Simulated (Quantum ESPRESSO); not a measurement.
**Relaxation of cell and atoms, with input and output: NbB₂ (part 1 of 2)**

The run: relaxation of cell and atoms of NbB₂ (3 atoms in the cell). Method and program: Kohn-Sham DFT of a periodic cell, PBEsol, DFT+U, GBRV 1.5 PBEsol, no spin polarisation (Quantum ESPRESSO 7.5).

The structure derives from an entry of the Crystallography Open Database.

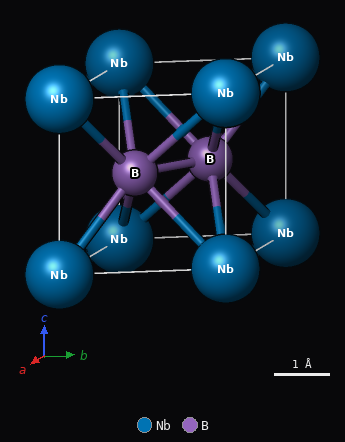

Figure 1. The structure as given in the input (ball-and-stick view of the cell of the calculation, seen slightly off an axis). An atom can appear more than once, as a periodic image. Near neighbours in the periodic cell (some may lie outside the picture): Nb has 12 B at 2.43 Å; B has 3 B at 1.78 Å and 6 Nb at 2.43 Å.

### The input
```
&CONTROL
  calculation = 'vc-relax'
  prefix = 'pwscf'
  outdir = './tmp'
  pseudo_dir = './pseudo'
  tprnfor = .true.
  tstress = .true.
  disk_io = 'low'
  nstep = 40
  forc_conv_thr = 0.0004
  etot_conv_thr = 1d-05
/
&SYSTEM
  ibrav = 0
  A = 3.086
  nat = 3
  ntyp = 2
  ecutwfc = 45
  ecutrho = 360
  nbnd = 19
  occupations = 'smearing'
  smearing = 'fd'
  degauss = 0.00367493
/
&ELECTRONS
  conv_thr = 6d-10
  electron_maxstep = 120
  mixing_beta = 0.3
/
&IONS
  ion_dynamics = 'bfgs'
/
&CELL
  cell_dynamics = 'bfgs'
  press = 0
  press_conv_thr = 0.3
/
ATOMIC_SPECIES
Nb    92.9064 nb_pbesol_v1.uspp.F.UPF
B     10.8100 b_pbesol_v1.4.uspp.F.UPF
CELL_PARAMETERS alat
   1.0000000000    0.0000000000    0.0000000000
  -0.5000000000    0.8660254038    0.0000000000
   0.0000000000    0.0000000000    1.0712896954
ATOMIC_POSITIONS alat
Nb     0.0000000000    0.0000000000    0.0000000000
B      0.5000000000    0.2886751346    0.5356448477
B     -0.0000000001    0.5773502692    0.5356448477
K_POINTS automatic
10 10 8 0 0 0
HUBBARD {ortho-atomic}
U Nb-4d 6.0
```

Run as:
```bash
OMP_NUM_THREADS=1 mpirun -n 2 pw.x -nk 2 -in pw.in > pw.out
```

### Output
```
This program is part of the open-source Quantum ESPRESSO suite
     for quantum simulation of materials; please cite
         "P. Giannozzi et al., J. Phys.:Condens. Matter 21 395502 (2009);
         "P. Giannozzi et al., J. Phys.:Condens. Matter 29 465901 (2017);
         "P. Giannozzi et al., J. Chem. Phys. 152 154105 (2020);
          URL
     in publications or presentations arising from this work. More details at

     Message from routine setup:
     using ibrav=0 with symmetry is DISCOURAGED, use correct ibrav instead

     K-points division:     npool     =       2
     Subspace diagonalization in iterative solution of the eigenvalue problem:
     a serial algorithm will be used

     G-vector sticks info
     --------------------
     sticks:   dense  smooth     PW     G-vecs:    dense   smooth      PW
     Sum         847     421    127                21199     7539    1317

     Using Slab Decomposition

     bravais-lattice index     =            0
     lattice parameter (alat)  =       5.8317  a.u.
     unit-cell volume          =     184.0017 (a.u.)^3
     number of atoms/cell      =            3
     number of atomic types    =            2
     number of electrons       =        19.00
     number of Kohn-Sham states=           19
     kinetic-energy cutoff     =      45.0000  Ry
     charge density cutoff     =     360.0000  Ry
     scf convergence threshold =      6.0E-10
     mixing beta               =       0.3000
     number of iterations used =            8  plain     mixing
     energy convergence thresh.=      1.0E-05
     force convergence thresh. =      4.0E-04
     press convergence thresh. =      3.0E-01
     Exchange-correlation= SLA  PW   PSX  PSC
                           (   1   4  10   8   0   0   0)
     nstep                     =           40

     Hubbard projectors: ortho-atomic
     Hubbard parameters of DFT+U (Dudarev formulation) in eV:
     U(Nb-4d) =  6.0000

     Internal variables: lda_plus_u =T, lda_plus_u_kind = 0

     Internal variables: orbital_resolved =F, hub_pot_fix =F, apply_U = F

     celldm(1)=   5.831695  celldm(2)=   0.000000  celldm(3)=   0.000000
     celldm(4)=   0.000000  celldm(5)=   0.000000  celldm(6)=   0.000000

     crystal axes: (cart. coord. in units of alat)
               a(1) = (   1.000000   0.000000   0.000000 )
               a(2) = (  -0.500000   0.866025   0.000000 )
               a(3) = (   0.000000   0.000000   1.071290 )

     reciprocal axes: (cart. coord. in units 2 pi/alat)
               b(1) = (  1.000000  0.577350 -0.000000 )
               b(2) = (  0.000000  1.154701  0.000000 )
               b(3) = (  0.000000 -0.000000  0.933454 )

     PseudoPot. # 1 for Nb read from file:
     nb_pbesol_v1.uspp.F.UPF
     Pseudo is Ultrasoft + core correction, Zval = 13.0
     Generated by new atomic code, or converted to UPF format
     Using radial grid of  887 points,  6 beta functions with:
                l(1) =   0
                l(2) =   0
                l(3) =   1
                l(4) =   1
                l(5) =   2
                l(6) =   2
     Q(r) pseudized with  6 coefficients,  rinner =    1.000   1.000   1.000
                                                       1.000   1.000

     PseudoPot. # 2 for B  read from file:
     b_pbesol_v1.4.uspp.F.UPF
     Pseudo is Ultrasoft + core correction, Zval =  3.0
     Generated by new atomic code, or converted to UPF format
     Using radial grid of  781 points,  4 beta functions with:
                l(1) =   0
                l(2) =   0
                l(3) =   1
                l(4) =   1
     Q(r) pseudized with  8 coefficients,  rinner =    1.100   1.100   1.100

     atomic species   valence    mass     pseudopotential
     Nb               13.00    92.90640     Nb( 1.00)
     B                 3.00    10.81000     B ( 1.00)

     24 Sym. Ops., with inversion, found

   Cartesian axes

     site n.     atom                  positions (alat units)
         1        Nb     tau(   1) = (   0.0000000   0.0000000   0.0000000  )
         2        B      tau(   2) = (   0.5000000   0.2886751   0.5356448  )
         3        B      tau(   3) = (  -0.0000000   0.5773503   0.5356448  )

     number of k points=    70  Fermi-Dirac smearing, width (Ry)=  0.0037
                       cart. coord. in units 2pi/alat
        k(    1) = (   0.0000000   0.0000000   0.0000000), wk =   0.0025000
        k(    2) = (   0.0000000   0.0000000   0.1166818), wk =   0.0050000
        k(    3) = (   0.0000000   0.0000000   0.2333636), wk =   0.0050000
        k(    4) = (   0.0000000   0.0000000   0.3500454), wk =   0.0050000
        k(    5) = (   0.0000000   0.0000000  -0.4667272), wk =   0.0025000
        k(    6) = (   0.0000000   0.1154701   0.0000000), wk =   0.0150000
        k(    7) = (   0.0000000   0.1154701   0.1166818), wk =   0.0300000
        k(    8) = (   0.0000000   0.1154701   0.2333636), wk =   0.0300000
        k(    9) = (   0.0000000   0.1154701   0.3500454), wk =   0.0300000
        k(   10) = (   0.0000000   0.1154701  -0.4667272), wk =   0.0150000
        k(   11) = (   0.0000000   0.2309401   0.0000000), wk =   0.0150000
        k(   12) = (   0.0000000   0.2309401   0.1166818), wk =   0.0300000
        k(   13) = (   0.0000000   0.2309401   0.2333636), wk =   0.0300000
        k(   14) = (   0.0000000   0.2309401   0.3500454), wk =   0.0300000
        k(   15) = (   0.0000000   0.2309401  -0.4667272), wk =   0.0150000
        k(   16) = (   0.0000000   0.3464102   0.0000000), wk =   0.0150000
        k(   17) = (   0.0000000   0.3464102   0.1166818), wk =   0.0300000
        k(   18) = (   0.0000000   0.3464102   0.2333636), wk =   0.0300000
        k(   19) = (   0.0000000   0.3464102   0.3500454), wk =   0.0300000
        k(   20) = (   0.0000000   0.3464102  -0.4667272), wk =   0.0150000
        k(   21) = (   0.0000000   0.4618802   0.0000000), wk =   0.0150000
        k(   22) = (   0.0000000   0.4618802   0.1166818), wk =   0.0300000
        k(   23) = (   0.0000000   0.4618802   0.2333636), wk =   0.0300000
        k(   24) = (   0.0000000   0.4618802   0.3500454), wk =   0.0300000
        k(   25) = (   0.0000000   0.4618802  -0.4667272), wk =   0.0150000
        k(   26) = (   0.0000000  -0.5773503   0.0000000), wk =   0.0075000
        k(   27) = (   0.0000000  -0.5773503   0.1166818), wk =   0.0150000
        k(   28) = (   0.0000000  -0.5773503   0.2333636), wk =   0.0150000
        k(   29) = (   0.0000000  -0.5773503   0.3500454), wk =   0.0150000
        k(   30) = (   0.0000000  -0.5773503  -0.4667272), wk =   0.0075000
        k(   31) = (   0.1000000   0.1732051   0.0000000), wk =   0.0150000
        k(   32) = (   0.1000000   0.1732051   0.1166818), wk =   0.0300000
        k(   33) = (   0.1000000   0.1732051   0.2333636), wk =   0.0300000
        k(   34) = (   0.1000000   0.1732051   0.3500454), wk =   0.0300000
        k(   35) = (   0.1000000   0.1732051  -0.4667272), wk =   0.0150000
        k(   36) = (   0.1000000   0.2886751   0.0000000), wk =   0.0300000
        k(   37) = (   0.1000000   0.2886751   0.1166818), wk =   0.0600000
        k(   38) = (   0.1000000   0.2886751   0.2333636), wk =   0.0600000
        k(   39) = (   0.1000000   0.2886751   0.3500454), wk =   0.0600000
        k(   40) = (   0.1000000   0.2886751  -0.4667272), wk =   0.0300000
        k(   41) = (   0.1000000   0.4041452   0.0000000), wk =   0.0300000
        k(   42) = (   0.1000000   0.4041452   0.1166818), wk =   0.0600000
        k(   43) = (   0.1000000   0.4041452   0.2333636), wk =   0.0600000
        k(   44) = (   0.1000000   0.4041452   0.3500454), wk =   0.0600000
        k(   45) = (   0.1000000   0.4041452  -0.4667272), wk =   0.0300000
        k(   46) = (   0.1000000   0.5196152   0.0000000), wk =   0.0300000
        k(   47) = (   0.1000000   0.5196152   0.1166818), wk =   0.0600000
        k(   48) = (   0.1000000   0.5196152   0.2333636), wk =   0.0600000
        k(   49) = (   0.1000000   0.5196152   0.3500454), wk =   0.0600000
        k(   50) = (   0.1000000   0.5196152  -0.4667272), wk =   0.0300000
        k(   51) = (   0.2000000   0.3464102   0.0000000), wk =   0.0150000
        k(   52) = (   0.2000000   0.3464102   0.1166818), wk =   0.0300000
        k(   53) = (   0.2000000   0.3464102   0.2333636), wk =   0.0300000
        k(   54) = (   0.2000000   0.3464102   0.3500454), wk =   0.0300000
        k(   55) = (   0.2000000   0.3464102  -0.4667272), wk =   0.0150000
        k(   56) = (   0.2000000   0.4618802   0.0000000), wk =   0.0300000
        k(   57) = (   0.2000000   0.4618802   0.1166818), wk =   0.0600000
        k(   58) = (   0.2000000   0.4618802   0.2333636), wk =   0.0600000
        k(   59) = (   0.2000000   0.4618802   0.3500454), wk =   0.0600000
        k(   60) = (   0.2000000   0.4618802  -0.4667272), wk =   0.0300000
        k(   61) = (   0.2000000   0.5773503   0.0000000), wk =   0.0150000
        k(   62) = (   0.2000000   0.5773503   0.1166818), wk =   0.0300000
        k(   63) = (   0.2000000   0.5773503   0.2333636), wk =   0.0300000
        k(   64) = (   0.2000000   0.5773503   0.3500454), wk =   0.0300000
        k(   65) = (   0.2000000   0.5773503  -0.4667272), wk =   0.0150000
        k(   66) = (   0.3000000   0.5196152   0.0000000), wk =   0.0150000
        k(   67) = (   0.3000000   0.5196152   0.1166818), wk =   0.0300000
        k(   68) = (   0.3000000   0.5196152   0.2333636), wk =   0.0300000
        k(   69) = (   0.3000000   0.5196152   0.3500454), wk =   0.0300000
        k(   70) = (   0.3000000   0.5196152  -0.4667272), wk =   0.0150000

     Dense  grid:    21199 G-vectors     FFT dimensions: (  36,  36,  40)

     Smooth grid:     7539 G-vectors     FFT dimensions: (  25,  25,  27)

     Initial potential from superposition of free atoms

     starting charge      18.9970, renormalised to      19.0000

     STARTING HUBBARD OCCUPATIONS:

     =================== HUBBARD OCCUPATIONS ===================
     ------------------------ ATOM    1 ------------------------
     Tr[ns(  1)] =   4.00000
     eigenvalues:
       0.400  0.400  0.400  0.400  0.400
     eigenvectors (columns):
       1.000  0.000  0.000  0.000  0.000
       0.000  1.000  0.000  0.000  0.000
       0.000  0.000  1.000  0.000  0.000
       0.000  0.000  0.000  1.000  0.000
       0.000  0.000  0.000  0.000  1.000
     occupation matrix ns (before diag.):
       0.400  0.000  0.000  0.000  0.000
       0.000  0.400  0.000  0.000  0.000
       0.000  0.000  0.400  0.000  0.000
       0.000  0.000  0.000  0.400  0.000
       0.000  0.000  0.000  0.000  0.400

     Number of occupied Hubbard levels =    4.0000

     Atomic wfc used for Hubbard projectors are orthogonalized

     Starting wfcs are   21 randomized atomic wfcs

     Self-consistent Calculation

     iteration #  1     ecut=    45.00 Ry     beta= 0.30
     Davidson diagonalization with overlap
     ethr =  1.00E-02,  avg # of iterations =  3.9

     =================== HUBBARD OCCUPATIONS ===================
     ------------------------ ATOM    1 ------------------------
     Tr[ns(  1)] =   2.92288
     eigenvalues:
       0.275  0.275  0.295  0.295  0.322
     eigenvectors (columns):
       0.000  0.000 -0.000  0.000  1.000
       0.292  0.956  0.000  0.000 -0.000
       0.956 -0.292  0.000 -0.000 -0.000
      -0.000 -0.000  0.611  0.791 -0.000
       0.000 -0.000 -0.791  0.611 -0.000
     occupation matrix ns (before diag.):
       0.322 -0.000 -0.000 -0.000 -0.000
      -0.000  0.275 -0.000  0.000  0.000
      -0.000 -0.000  0.275 -0.000 -0.000
      -0.000  0.000 -0.000  0.295  0.000
      -0.000  0.000 -0.000  0.000  0.295

     Number of occupied Hubbard levels =    2.9229

     total energy              =    -130.15099126 Ry
     estimated scf accuracy    <       0.99877515 Ry

     iteration #  2     ecut=    45.00 Ry     beta= 0.30
     Davidson diagonalization with overlap
     ethr =  5.26E-03,  avg # of iterations =  1.1

     total energy              =    -130.25861489 Ry
     estimated scf accuracy    <       0.05786092 Ry

     iteration #  3     ecut=    45.00 Ry     beta= 0.30
     Davidson diagonalization with overlap
     ethr =  3.05E-04,  avg # of iterations =  3.8

     total energy              =    -130.28113321 Ry
     estimated scf accuracy    <       0.02247188 Ry

     iteration #  4     ecut=    45.00 Ry     beta= 0.30
     Davidson diagonalization with overlap
     ethr =  1.18E-04,  avg # of iterations =  2.2

     total energy              =    -130.28072934 Ry
     estimated scf accuracy    <       0.00812363 Ry

     iteration #  5     ecut=    45.00 Ry     beta= 0.30
     Davidson diagonalization with overlap
     ethr =  4.28E-05,  avg # of iterations =  1.9

     total energy              =    -130.28379653 Ry
     estimated scf accuracy    <       0.00265086 Ry

     iteration #  6     ecut=    45.00 Ry     beta= 0.30
     Davidson diagonalization with overlap
     ethr =  1.40E-05,  avg # of iterations =  1.3

     total energy              =    -130.28408952 Ry
     estimated scf accuracy    <       0.00011141 Ry

     iteration #  7     ecut=    45.00 Ry     beta= 0.30
     Davidson diagonalization with overlap
     ethr =  5.86E-07,  avg # of iterations =  2.4

     total energy              =    -130.28410388 Ry
     estimated scf accuracy    <       0.00007249 Ry

     iteration #  8     ecut=    45.00 Ry     beta= 0.30
     Davidson diagonalization with overlap
     ethr =  3.82E-07,  avg # of iterations =  1.4

     total energy              =    -130.28411622 Ry
     estimated scf accuracy    <       0.00001099 Ry

     iteration #  9     ecut=    45.00 Ry     beta= 0.30
     Davidson diagonalization with overlap
     ethr =  5.79E-08,  avg # of iterations =  2.1

     total energy              =    -130.28412141 Ry
     estimated scf accuracy    <       0.00000356 Ry

     iteration # 10     ecut=    45.00 Ry     beta= 0.30
     Davidson diagonalization with overlap
     ethr =  1.87E-08,  avg # of iterations =  1.0

     total energy              =    -130.28412174 Ry
     estimated scf accuracy    <       0.00000010 Ry

[... 46 further cycles ...]
     iteration #  6     ecut=    45.00 Ry     beta= 0.30
     Davidson diagonalization with overlap
     ethr =  1.84E-05,  avg # of iterations =  1.0

     total energy              =    -130.28430026 Ry
     estimated scf accuracy    <       0.00012069 Ry

     iteration #  7     ecut=    45.00 Ry     beta= 0.30
     Davidson diagonalization with overlap
     ethr =  6.35E-07,  avg # of iterations =  2.1

     total energy              =    -130.28430032 Ry
     estimated scf accuracy    <       0.00009612 Ry

     iteration #  8     ecut=    45.00 Ry     beta= 0.30
     Davidson diagonalization with overlap
     ethr =  5.06E-07,  avg # of iterations =  1.0

     total energy              =    -130.28430209 Ry
     estimated scf accuracy    <       0.00002125 Ry

     iteration #  9     ecut=    45.00 Ry     beta= 0.30
     Davidson diagonalization with overlap
     ethr =  1.12E-07,  avg # of iterations =  2.1

     total energy              =    -130.28430990 Ry
     estimated scf accuracy    <       0.00000451 Ry

     iteration # 10     ecut=    45.00 Ry     beta= 0.30
     Davidson diagonalization with overlap
     ethr =  2.37E-08,  avg # of iterations =  1.1

     total energy              =    -130.28431052 Ry
     estimated scf accuracy    <       0.00000005 Ry

     iteration # 11     ecut=    45.00 Ry     beta= 0.30
     Davidson diagonalization with overlap
     ethr =  2.81E-10,  avg # of iterations =  2.0

     total energy              =    -130.28431053 Ry
     estimated scf accuracy    <          4.3E-09 Ry

     iteration # 12     ecut=    45.00 Ry     beta= 0.30
     Davidson diagonalization with overlap
     ethr =  2.25E-11,  avg # of iterations =  2.0

     total energy              =    -130.28431053 Ry
     estimated scf accuracy    <          4.3E-10 Ry

     iteration # 13     ecut=    45.00 Ry     beta= 0.30
     Davidson diagonalization with overlap
     ethr =  2.25E-12,  avg # of iterations =  1.4

     total energy              =    -130.28431053 Ry
     estimated scf accuracy    <          2.0E-10 Ry

     iteration # 14     ecut=    45.00 Ry     beta= 0.30
     Davidson diagonalization with overlap
     ethr =  1.06E-12,  avg # of iterations =  1.0

     total energy              =    -130.28431053 Ry
     estimated scf accuracy    <          1.9E-11 Ry

     iteration # 15     ecut=    45.00 Ry     beta= 0.30
     Davidson diagonalization with overlap
     ethr =  1.01E-13,  avg # of iterations =  2.0

     End of self-consistent calculation

     =================== HUBBARD OCCUPATIONS ===================
     ------------------------ ATOM    1 ------------------------
     Tr[ns(  1)] =   4.02571
     eigenvalues:
       0.365  0.387  0.387  0.438  0.438
     eigenvectors (columns):
      -1.000 -0.000  0.000  0.000 -0.000
      -0.000  0.292 -0.956  0.000  0.000
      -0.000  0.956  0.292  0.000 -0.000
      -0.000  0.000  0.000  0.557  0.831
      -0.000  0.000  0.000 -0.831  0.557
     occupation matrix ns (before diag.):
       0.365 -0.000 -0.000 -0.000 -0.000
      -0.000  0.387 -0.000  0.000  0.000
      -0.000 -0.000  0.387 -0.000 -0.000
      -0.000  0.000 -0.000  0.438  0.000
      -0.000  0.000 -0.000  0.000  0.438

     Number of occupied Hubbard levels =    4.0257

          k = 0.0000 0.0000 0.0000 (   925 PWs)   bands (ev):

   -37.3630 -13.6170 -13.0653 -13.0653   4.3947  14.5433  14.5433  14.8667
    15.4539  20.3344  20.3344  21.8771  21.8771  23.0405  23.0405  23.2167
    26.4759  27.5398  34.2064

          k = 0.0000 0.0000 0.1158 (   949 PWs)   bands (ev):

   -37.3591 -13.6681 -13.0613 -13.0613   4.6395  13.6942  14.7154  14.7154
    16.5107  19.4784  19.4784  21.3535  21.3535  23.1940  24.2771  24.2771
    26.4466  28.1920  34.9909

          k = 0.0000 0.0000 0.2317 (   955 PWs)   bands (ev):

   -37.3482 -13.7898 -13.0515 -13.0515   5.3099  12.1779  15.2252  15.2252
    17.8072  18.3358  18.3358  20.1166  20.1166  23.1394  26.3801  26.4967
    26.4967  29.9193  33.0097

          k = 0.0000 0.0000 0.3475 (   938 PWs)   bands (ev):

   -37.3357 -13.9105 -13.0416 -13.0416   6.1909  10.7787  16.0422  16.0422
    17.5805  17.5805  18.6899  18.6899  19.0310  23.0845  26.3189  28.7153
    28.7153  30.2114  32.3565

          k =-0.0000-0.0000-0.4633 (   974 PWs)   bands (ev):

   -37.3304 -13.9606 -13.0377 -13.0377   6.7043  10.0927  16.8382  16.8382
    17.3213  17.3213  17.6661  17.6661  19.6158  23.0616  26.2949  29.1301
    29.8179  29.8179  33.8413

          k =-0.0000 0.1154 0.0000 (   941 PWs)   bands (ev):

   -37.3548 -13.6046 -13.1409 -13.0824   4.6029  14.0293  14.5911  15.0087
    15.1828  20.2331  20.7540  20.8240  21.1048  23.8605  23.9843  24.3473
    25.8050  27.8503  34.6238

          k =-0.0000 0.1154 0.1158 (   943 PWs)   bands (ev):
```

The PBEsol+U cell relaxation behind this (3 atoms in its input) took 37 s (wall time) on 2 MPI ranks of Intel Xeon 6975P-C (Granite Rapids). The host was shared with other jobs, which can slow a run.
